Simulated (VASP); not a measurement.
# Band structure of Bi₂Te₂Se

Bi₂Te₂Se, trigonal, space group R3̄m (No. 166), with a = 4.289 Å and c = 29.703 Å. The plot shows bands calculated in VASP with the PBEsol functional and spin–orbit coupling (5 × 5 × 5 k-points). Zero is the top of the valence band.

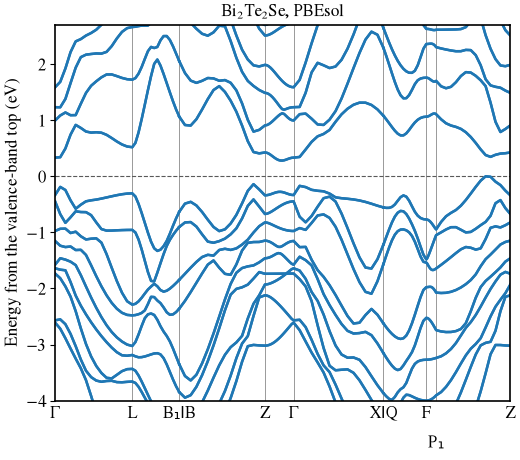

**Where on the path does the valence band peak?** Between Z and P₁ (about 33 % of the way from Z).

**Where does the lowest empty state lie?** Between Γ and Z (about 40 % of the way from Γ).

**Is the gap on this path direct, and how large is it?** Indirect, 0.28 eV; the smallest vertical gap is 0.35 eV.

PBEsol as a rule gives too small a gap, so the measured one is probably larger.

Cost of the run (VASP, SCF and bands, PBEsol, spin-orbit, Bi2Te2Se, 5 atoms, k-mesh 5×5×5, cutoff 400 eV): 3.8 min of wall time on 4 MPI ranks of Intel Xeon 6975P-C (Granite Rapids), shared host.
